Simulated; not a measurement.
## Run report: NiO$_{2}$, single-point calculation

The run: single-point calculation of NiO$_{2}$ (C2/m, 3 atoms in the cell). Method and program: DFT LDA, scalar-relativistic, plane waves, PAW, spin-polarised.

The structure derives from an entry of the Crystallography Open Database. Figures and captions count atoms from 1; the log counts them from 0 in places.

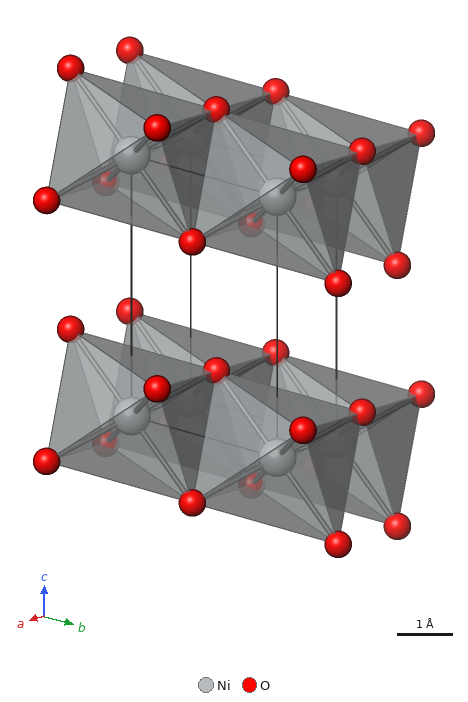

**Figure 1.** The input geometry (polyhedral view of the reduced cell, seen slightly off an axis; polyhedra are completed across the faces of the cell). An atom can appear more than once, as a periodic image.

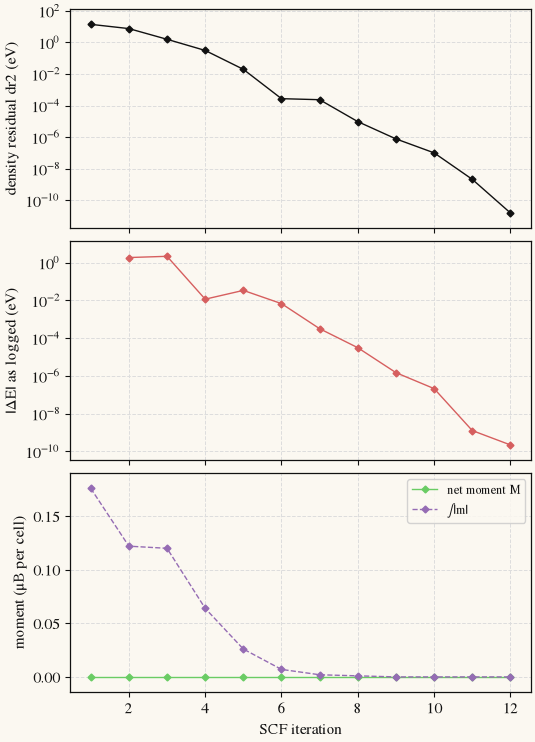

**Figure 2.** Convergence of the self-consistent field: density residual dr2, size of the energy change and magnetic moment against the SCF iteration. The residual falls at every step. The net moment stays at 0.0 μB per cell, and ∫|m| falls to zero.

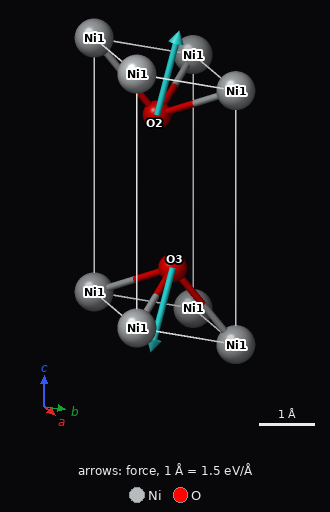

**Figure 3.** Forces on the atoms as teal arrows (ball-and-stick view of the reduced cell, seen slightly off an axis; atoms are numbered from 1 in the order of the input). The largest act on O2, O3 (2.44 eV/Å). The geometry is not a stationary point of this energy.

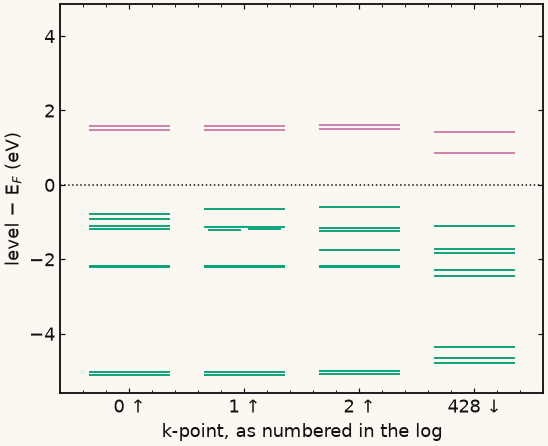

**Figure 4.** Kohn–Sham levels near the Fermi level (dotted) at the few k-points that the log prints; levels within 0.02 eV of each other stand side by side. Among these points the highest filled and lowest empty levels are 1.47 eV apart; the gap on the full mesh, 0.62 eV, has an edge at a point that isn't printed.

These pictures come from the run below.

**Input file**
```yaml
crystal:
  lattice:
    - [2.4376995568, -1.4070497442, 0.0]
    - [2.4376995568, 1.4070497442, 0.0]
    - [-1.6073197078, 0.0, 4.5253091771]
  atoms:
    - { symbol: Ni, position: [0.0, 0.0, 0.0], spin: 4.0 }
    - { symbol: O, position: [0.738, 0.738, 0.231] }
    - { symbol: O, position: [0.262, 0.262, 0.769] }
basis:
  ecutwfc: 420
  ecutrho_ratio: 4
kpoints:
  mp_grid: { grid: [14, 14, 8] }
hamiltonian:
  xc: lda
scf:
  occupations: { method: gaussian, width: 0.05 }
output:
  forces: true
  stress: true
  eigenvalues: true
  populations: true
magnetization:
  spin_polarized: true
```

Launch command:
```bash
dft run input.yaml --threads 4 --pin off --max-ram 9216MiB --backend cpu --events-out ev --progress --plain --runs-dir out
```

**What the program printed**
```
Warning: where an SCF of this run starts from atoms to list the orders of its open shells, Ni (site 0, from 0) starts with 2.00 μB on its 3d shell, in the place of the 4.00 μB that the deck gives it: its open shells can hold no more by Hund's first rule. To start from spheres of the given moment, type scf.initial_density.shell_occupations: []
Engine: dft, aarch64-unknown-linux-gnu
Pseudopotentials: kind: paw
Pseudopotential: Ni, paw, valence charge 18, recommended cutoff 420 eV (normal), Ni.paw
Pseudopotential: O, paw, valence charge 6, recommended cutoff 420 eV (normal), O.paw
Functional definition: SPW92
  exchange = slater_x
  correlation = pw_c
Crystal: 3 atoms, lattice volume = 31.043 Å³
Basis set: ecut = 420 eV, 613 PW (Γ)
Bands: 21, of which v1, the nominal top of the filled ones, is band 15 counted from 1 (14 counted from 0)
Symmetry: 4 space group operations
Space group: C2/m (ITA 12), of the structure as read, at distance tolerance 3.1e-5 Å
Magnetic group: BNS 12.58 (UNI 65), of the structure as read, at distance tolerance 3.1e-5 Å
k-points: 429 of 1568
Non-local potential: Ni, projectors of the file, l = 0: 3, l = 1: 2, l = 2: 3, l = 3: 1
Non-local potential: O, projectors of the file, l = 0: 2, l = 1: 2, l = 2: 1
PAW form: soft (Blöchl's): semilocal exchange-correlation on the pseudo side does not see the compensation charge
PAW frozen core: Ni, regenerated for the run's functional, and the local potential with it (the file was generated under x = pbe(κ = 0.804, μ = 0.2195149727645171), c = pbe(β = 0.06672455060314922))
PAW frozen core: O, regenerated for the run's functional, and the local potential with it (the file was generated under x = pbe(κ = 0.804, μ = 0.2195149727645171), c = pbe(β = 0.06672455060314922))
PAW one-centre angular grid: Ni, 590 points (default); XC on 64 Gauss nodes
PAW one-centre angular grid: O, 110 points (default); XC on 64 Gauss nodes
Initial density: superposition of atomic densities (chi_scale 0.1, normalization cell, long waves kept (reshape's long-wave potential 0.20 eV rms))
Starting moments: Σ|m| = 4 μB on 1 of 3 sites
Initial wavefunctions: pseudopotential atomic-orbital guess
Functional: x = slater, c = lda
SCF iter   1: F=—  HF=-6880.852947 eV  |F-HF|=—  |Δ(HF+E_count)|=         —  Δρ=2.61e-1 (↑9.30e-2 ↓2.61e-1)  dr2=1.38e1  dr2_m=7.42e0  M=0.000 μB ∫|m|=0.176 μB  β_m=0.30  ethr=3.10e-3  ⟨swp⟩=5.4  Hψ=76258  notcnv=0
Mixer restart at iter 1: flushing history
preconditioner: auto → none  [insulator: Δε(μ)=0.250 eV  Ē_g=14.869 eV  σ=0.050 eV  W_gap=1.00  n_scr=8 (ndim 8)  ℏωp=31.3 eV  f_vac=0.065  D(μ)=0.00/eV (n_scr^D=0)  ε∞_Penn≈5.4]
SCF iter   2: F=—  HF=-6882.716745 eV  |F-HF|=—  |Δ(HF+E_count)|=    1.86e0  Δρ=2.08e-1 (↑2.08e-1 ↓6.75e-2)  dr2=7.42e0  dr2_m=3.84e0  M=0.000 μB ∫|m|=0.122 μB  β_m=0.29  ethr=3.10e-3  ⟨swp⟩=3.3  Hψ=45320  notcnv=0  defer=1558
SCF iter   3: F=—  HF=-6880.552991 eV  |F-HF|=—  |Δ(HF+E_count)|=    2.16e0  Δρ=1.24e-1 (↑6.63e-2 ↓1.24e-1)  dr2=1.56e0  dr2_m=2.35e0  M=0.000 μB ∫|m|=0.120 μB  β_m=0.38  ethr=3.10e-3  ⟨swp⟩=3.0  Hψ=44235  notcnv=0  defer=1604
SCF iter   4: F=—  HF=-6880.564570 eV  |F-HF|=—  |Δ(HF+E_count)|=   1.16e-2  Δρ=5.34e-2 (↑3.02e-2 ↓5.34e-2)  dr2=3.07e-1  dr2_m=4.59e-1  M=0.000 μB ∫|m|=0.064 μB  β_m=0.39  ethr=3.10e-3  ⟨swp⟩=2.0  Hψ=28227  notcnv=0  defer=1604
SCF iter   5: F=—  HF=-6880.598487 eV  |F-HF|=—  |Δ(HF+E_count)|=   3.39e-2  Δρ=1.29e-2 (↑6.54e-3 ↓1.29e-2)  dr2=1.96e-2  dr2_m=2.58e-2  M=0.000 μB ∫|m|=0.026 μB  β_m=0.69  ethr=1.02e-3  ⟨swp⟩=2.0  Hψ=24579  notcnv=0  defer=1604
SCF iter   6: F=—  HF=-6880.605226 eV  |F-HF|=—  |Δ(HF+E_count)|=   6.74e-3  Δρ=1.68e-3 (↑1.16e-3 ↓1.68e-3)  dr2=2.72e-4  dr2_m=5.28e-4  M=0.000 μB ∫|m|=0.007 μB  β_m=0.77  ethr=6.52e-5  ⟨swp⟩=2.2  Hψ=28831  notcnv=0  defer=1590
SCF iter   7: F=—  HF=-6880.605543 eV  |F-HF|=—  |Δ(HF+E_count)|=   3.17e-4  Δρ=6.94e-4 (↑3.84e-4 ↓6.94e-4)  dr2=2.34e-4  dr2_m=1.21e-5  M=0.000 μB ∫|m|=0.002 μB  β_m=0.72  ethr=9.07e-7  ⟨swp⟩=2.0  Hψ=27629  notcnv=0  defer=1589
SCF iter   8: F=—  HF=-6880.605512 eV  |F-HF|=—  |Δ(HF+E_count)|=   3.12e-5  Δρ=1.74e-4 (↑4.62e-5 ↓1.74e-4)  dr2=9.59e-6  dr2_m=1.48e-6  M=0.000 μB ∫|m|=0.001 μB  β_m=0.73  ethr=7.81e-7  ⟨swp⟩=2.5  Hψ=25200  notcnv=0  defer=1589
SCF iter   9: F=—  HF=-6880.605511 eV  |F-HF|=—  |Δ(HF+E_count)|=   1.49e-6  Δρ=4.03e-5 (↑4.03e-5 ↓1.91e-5)  dr2=7.73e-7  dr2_m=7.60e-8  M=0.000 μB ∫|m|=0.000 μB  β_m=0.86  ethr=3.20e-8  ⟨swp⟩=2.2  Hψ=25805  notcnv=0  defer=1589
SCF iter  10: F=—  HF=-6880.605511 eV  |F-HF|=—  |Δ(HF+E_count)|=   2.13e-7  Δρ=1.52e-5 (↑1.52e-5 ↓6.24e-6)  dr2=1.01e-7  dr2_m=8.80e-9  M=0.000 μB ∫|m|=0.000 μB  β_m=0.92  ethr=2.58e-9  ⟨swp⟩=1.8  Hψ=20470  notcnv=0  defer=1589
SCF iter  11: F=—  HF=-6880.605511 eV  |F-HF|=—  |Δ(HF+E_count)|=   1.28e-9  Δρ=1.71e-6 (↑1.38e-6 ↓1.71e-6)  dr2=2.13e-9  dr2_m=3.70e-11  M=0.000 μB ∫|m|=0.000 μB  β_m=0.82  ethr=3.37e-10  ⟨swp⟩=2.3  Hψ=22944  notcnv=0  defer=1589
SCF iter  12: F=-6880.605511 eV  HF=-6880.605511 eV  |F-HF|=1.82e-11  |Δ(HF+E_count)|=  2.22e-10  Δρ=2.24e-7 (↑2.24e-7 ↓2.17e-7)  dr2=1.59e-11  dr2_m=3.98e-12  M=0.000 μB ∫|m|=0.000 μB  ethr=7.10e-12  ⟨swp⟩=7.4  Hψ=69030  notcnv=0
SCF 1 converged in 12 iterations: F = -6880.605511 eV  dr2 = 1.59e-11
  greatest PAW one-centre occupation: 1.000 electrons in one spin orbital (limit 2), on the Ni atom at site 0 (counted from 0), in its partial waves of l = 1
WARN: the starting moments were not kept: the SCF closed with an absolute magnetisation of 1.2e-6 μB, where they sum to 4 μB in size (1 site). That is at most 0.1 of that sum. Measured as dr2_m measures the in/out step, that magnetisation stands 6.3e-13 eV from none, at or under the dr2_threshold of 1.0e-7 eV: it is no larger than a step whose dr2_m would equal this threshold. The system may hold no moment; this SCF shows only that its start led to no more than that. To try another start: raise the starting moments (crystal.atoms[].spin, magnetization.per_species, magnetization.initial_magnetization, or on a non-collinear deck that types none of these the spinor_matrix: blocks that start its atoms; where the total moment is fixed, keep their sum and leave initial_magnetization as it is; typed ones take the place of any that the run laid by itself, positive ones on a crystal's lanthanoids without a Hubbard term where scf.initial_density.shell_occupations: [] is typed) or, if the notice of its spin-set hold's release reads "site moments contracting" or "site moments show no strong build", lengthen the hold (scf.mixing.spin_hold: { on: { confirm: 4 } }). Each may lead to a state that holds a moment. A second SCF, from the converged charge density, with the starting moments and any scf.initial_density.shell_occupations laid on it anew, would have followed, and was not run: the deck does not ask for one (magnetization.retry_lost_moments is false, the default). To let it run, set magnetization.retry_lost_moments: true and run the deck again, where that key's refused combinations let it; where memory then withholds it, that run's warning says so.
SCF converged after 12 iterations
Magnetization: 0.0000 μB (15.0000 up, 15.0000 down)
Absolute magnetization: 0.0000 μB (∫|ρ↑−ρ↓|, with the PAW one-centre terms)
Spin contamination: 0.0000 ħ² per cell (⟨S²⟩ above its minimum at these occupations)
Per-site moments (μB) at R_I (Å): [(2.9786878918237435e-7, 0.7929387996229055), (-2.918414335140891e-7, 0.7929387996229055), (-2.9184143351801937e-7, 0.7929387996229055)]
Free energy (F): -6880.605511 eV
Harris-Foulkes:  -6880.605511 eV  (|F-HF|=1.82e-11)
Internal energy: -6880.605511 eV  (E = F + TS)
E sigma→0 (E₀):  -6880.605511 eV
Fermi energy:    7.328152 eV
--- Per-component energies (eV) ---
  E_band       = -499.004525
  E_kinetic    = 616.992302
  E_local      = -5705.506204  (includes V_loc(G=0)·N_el)
  E_nonlocal   = 729.486709
  E_hartree    = 2365.530846
  E_xc         = -226.333213
  E_vxc        = -291.667483  (∫ρ·V_xc dr)
  E_paw        = -1845.840443  (= ΣΔE_a)
  E_vpaw       = -579.376494  (= ΣTr[D̂ρ^β])
  E_aug_tail   = 0.005039  (compensation charges beyond the density's cutoff)
  E_ewald      = -2815.568510
  E_core_change = 0.627963  (= ΣΔE_core)
  E_smearing   = -0.000000  (= −TS)
  E_closure    = -0.000000  (closes the sum)
  Σ components = -6880.605511   (vs F -6880.605511, Δ=0.00e0)
--- Forces (eV/Å), atoms counted from 1 ---
  atom   1  Ni     0.00000000     0.00000000     0.00000000
  atom   2  O      0.19010256     0.00000000    -2.43383967
  atom   3  O     -0.19010256     0.00000000     2.43383967
  max |Σ_I F_I| component: 4.44e-16 eV/Å
--- Stress (GPa, compression-positive) ---
      -22.535899       0.000000       2.024536
        0.000000     -21.788221       0.000000
        2.024536       0.000000     -27.319500
  P = ⅓ Tr σ = -23.8812 GPa (-238.812 kbar)
--- Band table (eV; the first three rows and the last of 858) ---
  k-point 0 ↑: bands = ["-96.1633", "-56.9864", "-56.9510", "-56.8577", "-11.7794", "-9.7154", "1.2539", "2.2167", "2.3014", "5.1078", "5.1430", "6.1462", "6.2147", "6.4211", "6.5485", "8.7914", "8.9020", "14.1190", "17.6787", "22.0814", "26.1912"]
  k-point 1 ↑: bands = ["-96.1633", "-56.9864", "-56.9510", "-56.8577", "-11.7493", "-9.7649", "1.3754", "2.2213", "2.3049", "5.1081", "5.1433", "6.1132", "6.1297", "6.2037", "6.6671", "8.7990", "8.9131", "14.3180", "17.6405", "22.0865", "26.2531"]
  k-point 2 ↑: bands = ["-96.1633", "-56.9864", "-56.9510", "-56.8577", "-11.6706", "-9.8899", "1.7026", "2.2322", "2.3133", "5.1088", "5.1441", "5.5792", "6.0901", "6.1728", "6.7250", "8.8166", "8.9391", "14.8362", "17.4902", "22.1251", "26.4104"]
  k-point 428 ↓: bands = ["-96.1591", "-56.9976", "-56.9964", "-56.8513", "-10.0394", "-9.8810", "1.0986", "2.5342", "2.6701", "2.9547", "4.8713", "5.0467", "5.4819", "5.5997", "6.2252", "8.1949", "8.7514", "19.0254", "19.4819", "21.3410", "23.2655"]
--- Löwdin populations: 3 sites ---
  site symbol       q [e]    m [muB]
     0     Ni     16.8006     0.0000
     1      O      6.5370    -0.0000
     2      O      6.5370    -0.0000
  spilling = 0.004181 (of n_electrons = 30.000000)
```

**File populations.tsv**
```
# site	symbol	l	j	q_up	q_dn
# orbitals = lowdin
# n_electrons = 30.000000
# spilling = 0.004181
0	Ni	0_3S	-	0.998380	0.998380
0	Ni	0_4S	-	0.246956	0.246956
0	Ni	1_3P	-	2.999431	2.999431
0	Ni	2_3D	-	4.155553	4.155553
1	O	0_2S	-	0.942565	0.942565
1	O	1_2P	-	2.325917	2.325917
2	O	0_2S	-	0.942565	0.942565
2	O	1_2P	-	2.325917	2.325917
```

**Key numbers**

| quantity | value |
| --- | --- |
| outcome | converged |
| space group (tolerance 0.01 Å) | C2/m (12) |
| electrons treated | 30 |
| free energy | −6880.6055 eV |
| Fermi energy | 7.328 eV |
| gap on the k-point mesh | 0.62 eV |
| net moment of the cell | 0.00 μB |
| integrated absolute moment | 0.00 μB |
| pressure | −23.88 GPa |
| largest force (length of the vector) | 2.441 eV/Å |
| hardware | 4 threads of Arm Neoverse V2, 24 GiB of memory available, shared host |
| wall time | 13 s (CPU time 49 s) |
| peak memory | 0.66 GiB |

**Notes**

Warnings of the run: some starting moments were not kept. Semilocal DFT without U tends to delocalise the d electrons of such compounds and to underestimate the gap. The cell is under a tension of 24 GPa at this level, so it is not at its equilibrium volume.
